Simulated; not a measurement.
# Si3N4 (P6_3/m): Bi_Si, q = −1, part 2 of 2

Wanted: the geometry of Bi_Si at charge −1 in Si3N4 (P6_3/m), and the states that it brings. We take a cell of 126 host atoms with 1 Si taken out and 1 Bi put in.

Plane-wave PAW DFT, PBEsol; relaxation and single points of a defect supercell at fixed charge in a uniform background.

So far: Starting point; Geometry, PBEsol.

## (2) Geometry, PBEsol (continued)

Level of this step: plane-wave PAW DFT, PBEsol; relaxation of all atoms of a defect supercell at fixed charge in a uniform background; PAW set soft_1.

Step by step (22 of 23):

```csv
step,energy less that of the first step (eV),largest force component (eV/Å)
1,0.0000,15.2804
2,-10.4636,7.5898
3,-16.1569,1.7167
4,-16.9645,0.5843
5,-17.0776,0.2207
6,-17.1049,0.2753
7,-17.1205,0.0904
8,-17.1428,0.2793
9,-17.1252,0.3497
10,-17.1683,0.1808
11,-17.1938,0.3010
13,-17.3394,0.2626
14,-17.3831,0.4431
15,-17.4892,0.5193
16,-17.6816,0.5267
17,-17.9224,0.7232
18,-18.1700,0.6901
19,-18.3497,0.8851
20,-18.3894,0.3065
21,-18.4159,0.1449
22,-18.4188,0.0349
23,-18.4194,0.0071
```

Relaxation step 9 was tried and not accepted.

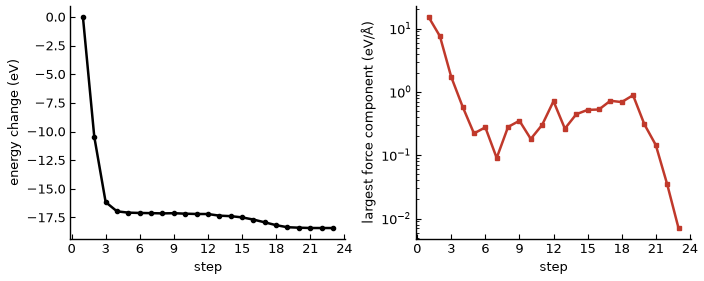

Energy and largest force along the relaxation.

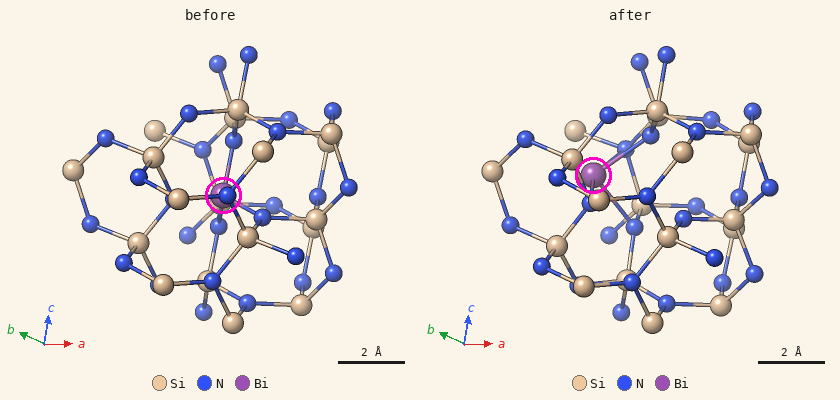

Before and after: the atoms that start within 5 Å of the centre. Bi44, which moves most, is ringed if it is among them.

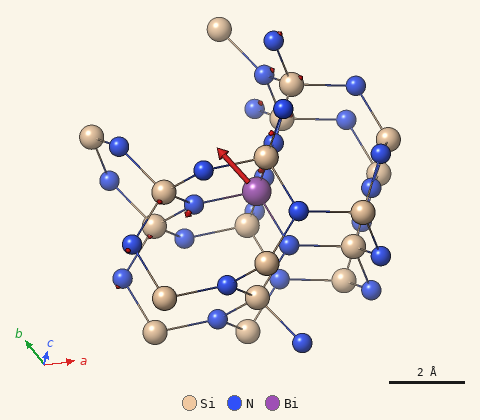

Displacements in the relaxation from the typed sites near the centre, scaled, the mean shift taken out; the longest in the cell stands for 1.84 Å.

The atoms that moved most (Å, from the sites as typed, ahead of the random displacement, the mean shift of all atoms taken out):

```csv
atom,dx,dy,dz,length
Bi44,-1.649,0.808,0.001,1.836
N67,-0.045,-0.306,0.000,0.309
N71,-0.116,0.145,-0.100,0.211
N113,-0.115,0.145,0.100,0.211
N77,0.094,0.133,0.000,0.163
Si91,0.000,-0.161,0.014,0.162
Si49,0.000,-0.161,-0.014,0.162
N119,0.050,0.146,0.032,0.157
```

The largest force component ends at 0.0071 eV/Å, within the tolerance of 0.02 eV/Å. The energy fell by 18.42 eV, counted from the randomly displaced start.

Neighbours of Bi44 at the end:

```csv
atom,distance (Å)
N67,2.154
N113,2.181
N71,2.181
N77,2.549
Si89,2.921
Si47,2.921
Si91,2.958
Si49,2.958
```

## (3) Single point on the relaxed structure

Defect states can disperse in a cell of this size, so the energy is taken again at a 2×2×2 shifted mesh, on the relaxed structure. This run also reports how far each state near the gap is spread.

The sampling is now a 2×2×2 shifted mesh.

Contents of qm1.point/input.yaml:

```yaml
crystal:
  checkpoint: "../qm1.relax.run"
  host: checkpoint
total_charge: -1
basis:
  ecutwfc: 420
  xc_grid: 2
hamiltonian:
  xc: pbesol
  pseudopotentials: { kind: paw, paw: { folder: soft_1 }, xc_functional: pbe }
kpoints:
  mp_grid: { grid: [2, 2, 2], shift: [0.5, 0.5, 0.5] }
scf:
  occupations: { method: fermi_dirac, width: 0.01 }
  max_iter: 60
output:
  forces: true
  eigenvalues: true
  charged_corrections:
    epsilon: [4.29, 4.29, 4.37]
    static_epsilon: [8.29, 8.29, 8.25]
    defect_position: [0.352834, 0.473222, 0.583333]
  eigenstates: { localisation: true }
  populations: true
  band_densities: [{ bands: [v1, v1] }, { bands: [c1, c1] }]
  write_density: true
  write_potential: true
  volumetric_format: npy
checkpoint:
  read: "../qm1.relax.run"
  write: "../qm1.point.run"
  compress: false
  write_wavefunctions: false
  write_every: 100000
```

Launch:

```
$ dft run input.yaml --threads 4 --pin off --max-ram 15073MiB --backend cpu --events-out ev --progress --plain --runs-dir out
```

Numbers of over 12 decimals in the logs are rounded to 6 here.

Log:

```text
[...]
crystal.checkpoint: the structure is that of <dir>, a `relax` run, at its step 23: its result, under pbesol at a charge of -1 e; 126 atoms read, 0 with a starting moment; crystal.structure_sha256 for this input is
[...]
Crystal: 126 atoms, lattice volume = 1318.628 Å³
Basis set: ecut = 420 eV, 25805 PW (Γ), exchange–correlation on 180×180×120 points (8 copies of the dense FFT grid, shifted against one another)
Bands: 420, of which v1, the nominal top of the filled ones, is band 294 counted from 1 (293 counted from 0)
Symmetry: 1 space group operations
[...]
k-points: 4 of 8 (time reversal used)
[...]
Stability of the state it starts from, as read at its close in the unpolarized treatment: not read negative (Ritz values of 1 − χ₀K, real part plus size of imaginary part, from 1.1 to 1.5, by its mixing steps under no symmetry)
[...]
iter 1 solved again at ethr=4.98e-8 eV; its pass at ethr=3.10e-3 eV (dr2=2.93e-4 eV) is discarded
[...]
SCF iter   4: F=-72570.250331 eV  HF=-72570.250331 eV  |F-HF|=1.39e-8  |Δ(HF+E_count)|=   2.18e-8  Δρ=1.60e-6  dr2=3.86e-8  ethr=1.70e-11  ⟨swp⟩=14.5  Hψ=12203  notcnv=0
SCF 1 converged in 4 iterations: F = -72570.250331 eV  dr2 = 3.86e-8
[...]
SCF converged after 4 iterations
Free energy (F): -72570.250331 eV
[...]
Internal energy: -72570.250331 eV  (E = F + TS)
E sigma→0 (E₀):  -72570.250331 eV
Fermi energy:    10.529575 eV
[...]
--- Forces (eV/Å), atoms counted from 1 ---
  atom   1  Si     0.00002673     0.00032307     0.00239759
  atom   2  Si     0.00528392     0.00395506    -0.00087570
  [... 41 atoms left out ...]
  atom  44  Bi    -0.00165757     0.00076656    -0.00449069
  [... 7 atoms left out ...]
  atom  52  Si     0.00033967    -0.00231051    -0.00056802
  [... 3 atoms left out ...]
  atom  56  Si    -0.00110651     0.00170010     0.00008591
  [... 5 atoms left out ...]
  atom  62  N      0.00093952     0.00470059    -0.00086303
  [... 4 atoms left out ...]
  atom  67  N     -0.00326750    -0.00222834     0.00311519
  [... 3 atoms left out ...]
  atom  71  N      0.00001618    -0.00635600     0.00120218
  [... 11 atoms left out ...]
  atom  83  N     -0.00078930    -0.00645077    -0.00006931
  [... 2 atoms left out ...]
  atom  86  Si     0.00402304     0.00254211    -0.00215541
  [... 26 atoms left out ...]
  atom 113  N      0.00091200    -0.00057274     0.00313518
  [... 13 atoms left out ...]
  max |Σ_I F_I| component: 5.44e-5 eV/Å
[...]
F Makov-Payne    = n/a  (the rows are of the electrons' constant alone; dft place-levels tells what screens the charge)
[...]
--- Band table (eV) ---
[...]
[... further k-points left out ...]
--- Löwdin populations: 126 sites ---
  site symbol       q [e]
     0     Si      2.6486
     1     Si      2.6573
  [... 41 atoms left out ...]
    43     Bi     13.7481
  [... 7 atoms left out ...]
    51     Si      2.6960
  [... 3 atoms left out ...]
    55     Si      2.6939
  [... 5 atoms left out ...]
    61      N      5.9446
  [... 4 atoms left out ...]
    66      N      5.8855
  [... 3 atoms left out ...]
    70      N      5.8929
  [... 11 atoms left out ...]
    82      N      5.8960
  [... 2 atoms left out ...]
    85     Si      2.6573
  [... 26 atoms left out ...]
   112      N      5.8928
  [... 13 atoms left out ...]
  spilling = 0.013992 (of n_electrons = 588.000000)
--- Band densities, each state counted as filled ---
  window                                       electrons  max residual (eV)  cut levels
  bands: [v1, v1]                               2.000000             1.7e-9           0
  bands: [c1, c1]                               2.000000             1.4e-4           0
```

Wall time 3.3 min (4 threads of Intel Xeon Platinum 8259CL at 2.50GHz (Skylake/Cascade Lake), shared host); peak memory 9.1 GiB.

Under PBEsol at a 2×2×2 shifted mesh the largest force component on this structure is 0.01 eV/Å.

States next to the filling edge at the first k-point, on the run's own zero (eigenstates.tsv). The participation number counts the atoms that a state is spread over, of 126; bands count from 0.

```csv
spin,band,energy (eV),occupation,participation,largest share on,share
both,288,7.889,2.00,33.1,N64,0.09
both,289,7.986,2.00,54.8,N66,0.05
both,290,8.056,2.00,26.3,N67,0.12
both,291,8.143,2.00,21.9,N71,0.13
both,292,8.891,2.00,2.8,N62,0.58
both,293,9.133,2.00,2.9,N62,0.57
both,294,11.922,0.00,6.8,Bi44,0.35
both,295,12.626,0.00,23.9,Bi44,0.16
both,296,12.838,0.00,50.6,Bi44,0.09
both,297,12.879,0.00,99.1,Si53,0.03
both,298,12.909,0.00,102.5,Bi44,0.03
```

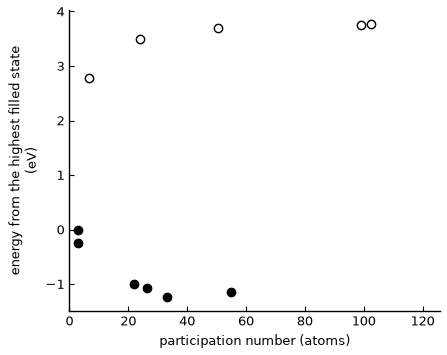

States next to the filling edge at the first k-point: energy against spread. Filled marks are occupied, open marks empty.

Under PBEsol at the first k-point of a 2×2×2 shifted mesh, the highest filled state is spread over 3 of 126 atoms, and the lowest empty one, 2.79 eV above it, is spread over 7 of 126 atoms.

Valence electrons by atom (Löwdin), nearest atoms first, with the excess over far atoms of the same element, which can also hold differences between inequivalent host sites (the log counts sites from 0):

```csv
atom,distance from the centre (Å),electrons,excess
N62,1.80,5.945,0.036
Bi44,1.83,13.748,-
N71,1.91,5.893,-0.016
N113,1.91,5.893,-0.016
N67,1.97,5.886,-0.023
Si2,2.87,2.657,0.008
Si86,2.87,2.657,0.008
Si52,2.94,2.696,0.047
```

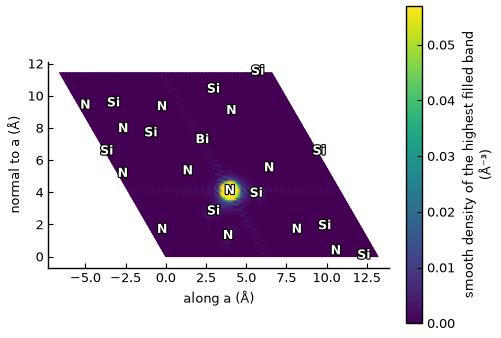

Smooth density of the highest filled band in the ab plane at fractional z = 0.583, through the centre, with atoms of Si and Bi and N within 0.45 Å of it.

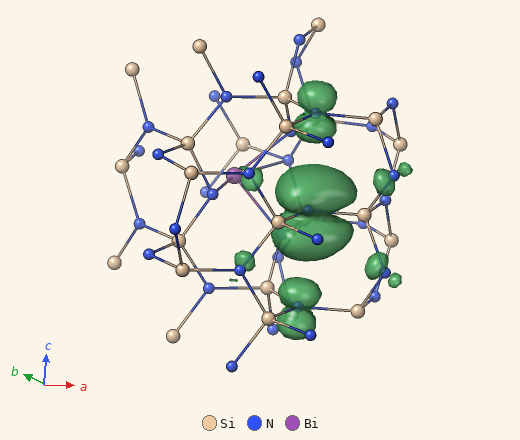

Surface of smooth density of the highest filled band = 0.032 Å⁻³, which holds about 70 % of the integral of its size. Atoms within 5.5 Å of the centre are drawn.

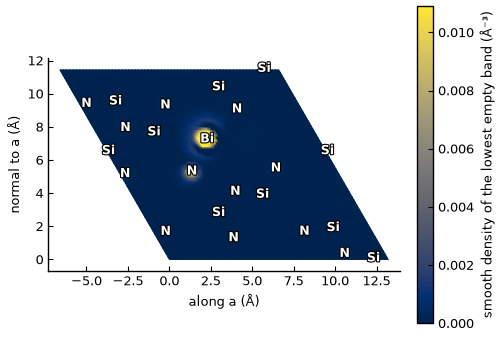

Smooth density of the lowest empty band in the ab plane at fractional z = 0.583, through the centre, with atoms of Si and Bi and N within 0.45 Å of it.

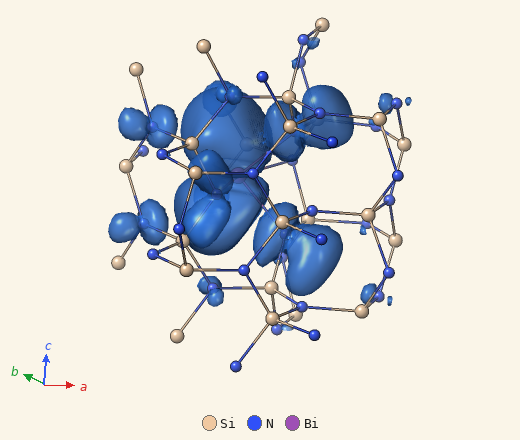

Surface of smooth density of the lowest empty band = 0.0098 Å⁻³, which holds about 70 % of the integral of its size. Atoms within 5.5 Å of the centre are drawn.

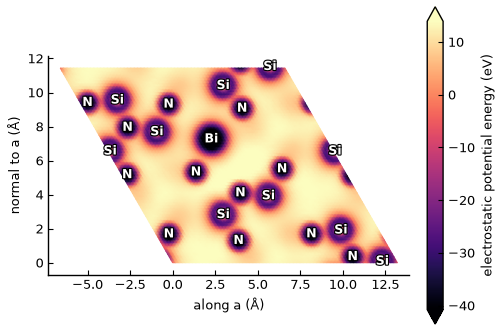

Electrostatic potential energy in the ab plane at fractional z = 0.583, through the centre, with atoms of Si and Bi and N within 0.45 Å of it. With pseudopotentials it is smooth inside the atoms' cores, unlike the true potential.

From the caveats of place-levels on the PBEsol run of this state at a 2×2×2 shifted mesh, each cut to its opening words:

- charge −1: it parts from the run at its places by a charge that spreads by about 2.1 Å along one vector (1.5 Å or more is wide), by its potential at epsilon [4.29, 4.29, [...]

## (4) Outcome

* charge: −1
* total moment: none, the run has no spin polarisation
* energy gained in the first finished relaxation of this state as set up: 18.42 eV, from the randomly displaced start
* largest displacement from the ideal sites: 1.84 Å
* neighbours of Bi44: N 2.15, N 2.18, N 2.18, N 2.55, Si 2.92, Si 2.92, Si 2.96, Si 2.96 Å
* move of Bi44 off its site: 1.84 Å
* highest filled state at the first k-point: spread over 3 of 126 atoms
* lowest empty state at the first k-point: 2.79 eV above it, spread over 7 of 126 atoms

**Reading.** At charge −1 the cell relaxes by 18.42 eV from its start (a figure that depends in part on that start) in its first finished relaxation; after the last one (PBEsol) atoms stand up to 1.84 Å from the ideal sites; at the first k-point the highest filled state is spread over 3 of 126 atoms and the lowest empty one lies 2.79 eV above it. place-levels (PBEsol) holds charge −1 at 0 μB, and puts (0/−1) at 0.66 eV (no change of the lowest state) above the valence top, with a gap of 4.19 eV. The energy fell by 18.419 eV from the randomly displaced start; against the sites as typed, Bi44 ends farthest off, by 1.84 Å, once the mean shift is taken out. Bi44 ends 1.83 Å from where it was put, so the defect's name tells the start alone. Against a neutral run at the same places, place-levels reads the difference in charge as wide (2.11 Å where it is widest against the cell, wide from 1.51 Å); the carrier so read can be that of either run. Keep in mind: the images are only 8.7 Å apart; PBEsol makes the gap too small and tends to spread out bound carriers; spin–orbit coupling, which can matter with heavy atoms, is left out.

[Logs are printed without paths, hosts, clocks, repeated set-up lines and the standing remarks that a program may print on its own settings, such as how far it seeks lower states.]

[Hosts, paths, dates, database ids (printed as entryN), source tags and the programs' standing remarks are cut or masked in the printed files.]

[A defect's name tells the site on which it was built; relaxed atoms can leave that site.]

[For some hosts the program warned that the k-mesh of the response run may be too coarse for force constants and the static dielectric constant; such warnings are not shown here.]
